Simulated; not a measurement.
# TaS2 (R3m): phonons and vibrational spectra, part 2 of 2

Wanted: phonon frequencies of TaS2 (R3m) and what follows from them.

DFT PBEsol, scalar-relativistic, plane waves, PAW.

So far: Starting point; Bringing the structure to rest; Relaxing to small forces for the phonons. The relaxed cell has a = 3.293, c = 18.441 Å (conventional setting).

## Step 3: Relaxing to small forces for the phonons (continued)

Little changed from the start: no atom moved by 0.005 Å and no cell edge by 0.1 %.

Numbers from this step:

```yaml
pressure: 3.06e-4 GPa
```

The largest force component left is 0.81 meV/Å and the pressure is 0.000 GPa, within the tolerances set. The cell now holds 19.25 Å³/atom.

## Step 4: Linear response at the zone centre

The zone centre is the only wavevector solved here; it holds the modes that light can see, as far as symmetry allows. No field response is asked, since the mesh shows no gap.

File input.yaml:

```yaml
crystal:
  lattice:
    - [1.6467225611, 0.9507357139, 6.1469736344]
    - [-1.6467225611, 0.9507357139, 6.1469736344]
    - [0.0, -1.9014714279, 6.1469736344]
  atoms:
    - { symbol: Ta, position: [0.8332832662, 0.8332832662, 0.8332832662] }
    - { symbol: S, position: [0.4152943671, 0.4152943671, 0.4152943671] }
    - { symbol: S, position: [0.5844223668, 0.5844223668, 0.5844223668] }
kpoints:
  mp_grid: { grid: [18, 18, 18] }
hamiltonian:
  xc: pbesol
scf:
  occupations: { method: methfessel_paxton, width: 0.2 }
output:
  eigenvalues: true
phonons:
  method: dfpt
```

Launch:

```bash
> dft run input.yaml --threads 8 --pin off --max-ram 14336MiB --backend cpu --events-out ev --progress --plain --runs-dir out
```

Numbers of over 12 decimals in the logs are rounded to 6 here.

What it wrote:

```text
[...]
Crystal: 3 atoms, lattice volume = 57.742 Å³
Basis set: ecut = 420 eV, 1137 PW (Γ), exchange–correlation on 90×90×90 points (8 copies of the dense FFT grid, shifted against one another)
Bands: 17, of which v1, the nominal top of the filled ones, is band 13 counted from 1 (12 counted from 0)
Symmetry: 6 space group operations
k-points: 1550 of 5832 (irreducible under 2 space group operations, time reversal used)
[...]
SCF iter   1: F=—  HF=-11579.643321 eV  |F-HF|=—  |Δ(HF+E_count)|=         —  Δρ=6.18e-3  dr2=3.54e-2  ethr=1.77e-3  ⟨swp⟩=5.0  Hψ=141851  notcnv=0
[...]
SCF iter  10: F=-11579.640348 eV  HF=-11579.640348 eV  |F-HF|=1.82e-12  |Δ(HF+E_count)|=  1.27e-11  S|Δr|=    0.00e0  Δρ=3.94e-8  dr2=4.99e-13  ethr=1.00e-12  ⟨swp⟩=6.0  Hψ=117703  notcnv=0
SCF 1 converged in 10 iterations: F = -11579.640348 eV  dr2 = 4.99e-13
[...]
DFPT response loops at Γ: preconditioner auto → Kerker (q_TF=auto, 2.373 Å⁻¹) (partly filled bands, converged f_vac=0.014); β = 1.00, the filter's whole step (`scf.mixing.beta` (0.50) is not read by the response loops under this deck's `scf.mixing.preconditioner`; to damp them name `kerker` or `kerker_dos`, under which they read `scf.mixing.beta`, and type it under 1.00, their step now; both keys bind the ground state too); Broyden in place of MSR1
SCF converged after 10 iterations
[...]
Free energy (F): -11579.640348 eV
[...]
Internal energy: -11579.637425 eV  (E = F + TS)
E sigma→0 (E₀):  -11579.639617 eV
Entropy (-TS):   -0.002923 eV (-0.974 meV/atom)
Fermi energy:    9.533242 eV
[...]
--- Band table (eV; the first three rows and the last of 1550) ---
  k-point 0: bands = [... 9 lower, 8.2809, 8.2809, 9.2210, 10.1283, 12.8443, 12.8443, 13.0912, 13.0912]
  k-point 1: bands = [... 9 lower, 8.1122, 8.2021, 9.2452, 10.1329, 12.8315, 12.9340, 12.9583, 13.0725]
  k-point 2: bands = [... 9 lower, 7.7197, 7.9929, 9.2216, 10.1058, 12.6226, 12.9206, 12.9711, 13.2284]
  k-point 1549: bands = [... 9 lower, 7.1187, 8.3344, 8.3344, 11.1714, 12.8949, 12.8949, 12.9783, 12.9783]
--- Phonons (Γ-DFPT): 6 representative perturbations + reference, on 1550 of 5832 k-points (Σ response iterations 18) ---
  k mesh reduced under 2 symmetry operations, with k and −k counted as one. Each operation leaves every solved perturbation unchanged. A smaller set is not used because it would not reduce the number of displacements times k-points to solve
  ASR residual: 2.440e-5 → 0.000e0 eV/Å²; symmetrization residual: 7.548e-6 eV/Å²
  ASR residual per site (eV/Å²): 2.44e-5 4.04e-6 7.26e-6
  Γ frequencies (cm⁻¹): 0.00 0.00 0.00 228.81 228.81 289.52 289.52 353.31 393.38
  non-analytic LO–TO correction: not included (Born effective charges unavailable; polar crystals: no LO–TO splitting at Γ)
```

The job ended after 4.3 min (8 threads of Arm Neoverse V1, shared host; peak memory 4.3 GiB).

Numbers from this step:

```yaml
sum_rule_residual_before_enforcement: 2.44e-5 eV/Å²
point_group: 3m
highest_optical_mode_at_the_zone_centre_no_lo_to_term: 393.4 cm⁻¹
lowest_optical_zone_centre_mode: 228.8 cm⁻¹
```

Patterns of degenerate modes are one choice out of their space. Modes at Γ, with each element's share of the kinetic energy:

| mode | frequency (cm⁻¹) | symmetry | Ta % | S % |
| --- | --- | --- | --- | --- |
| 1 | 0.0 | acoustic | 74 | 26 |
| 2 | 0.0 | acoustic | 74 | 26 |
| 3 | 0.0 | acoustic | 74 | 26 |
| 4 | 228.8 | E | 0 | 100 |
| 5 | 228.8 | E | 0 | 100 |
| 6 | 289.5 | E | 26 | 74 |
| 7 | 289.5 | E | 26 | 74 |
| 8 | 353.3 | A1 | 26 | 74 |
| 9 | 393.4 | A1 | 0 | 100 |

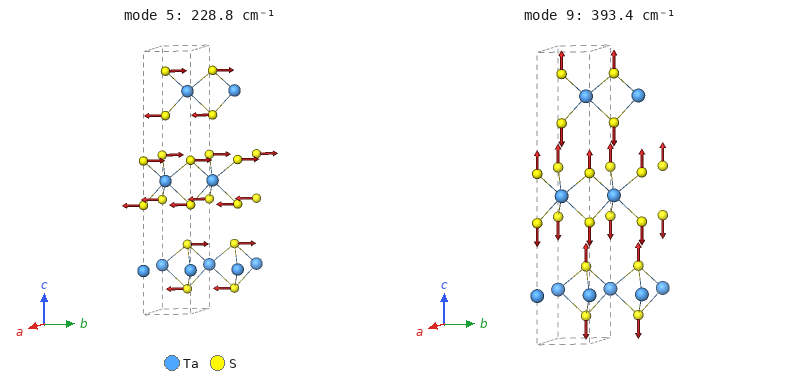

Displacement patterns of modes 5 and 9 at Γ; arrows are exaggerated. Bonds to atoms that aren't drawn are left out. 1×2×1 conventional cells are drawn. Some periodic images of atoms are drawn too.

Before it was imposed, the acoustic sum rule was missed by 2.4e-5 eV/Å². Small misses are needed for a sound result but don't prove that mesh and cutoff are converged. The lowest optical mode is real, 229 cm⁻¹.

## Step 5: Summary of results

| Item | Value |
| --- | --- |
| space group after relaxation (within 0.01 Å) | R3m |
| volume per atom | 19.2 Å³ |
| electronic character | no gap on this mesh |
| highest optical mode at the zone centre (no LO-TO term) | 393 cm⁻¹ |
| lowest optical zone-centre mode | 229 cm⁻¹ |
| imaginary modes at Γ (the only wavevector solved) | none |

In words: The structure is stable against zone-centre distortions, since no mode there is imaginary; other wavevectors were not solved, so zone-boundary instabilities are untested. The optical modes at Γ span 229 to 393 cm⁻¹. No dispersion was computed. The highest mode in this list at Γ, 393.4 cm⁻¹, is mostly motion of S (100 % of the kinetic energy). With no gap, or one that is small against the smearing, the frequencies hang on the k mesh and the smearing, most of all near Kohn anomalies. The phonon runs are without spin polarisation, although the cell has an odd electron count. Spin-orbit coupling is left out, which can matter for the heavy elements here. These are harmonic frequencies at zero temperature: anharmonic shifts, linewidths and thermal expansion are left out.

[Logs are printed without paths, hosts, clocks, repeated set-up lines and the standing remarks that a program may print on its own settings, such as how far it seeks lower states.]

[Hosts, paths, dates, database ids (printed as entryN), source tags and the programs' standing remarks are cut or masked in the printed files.]
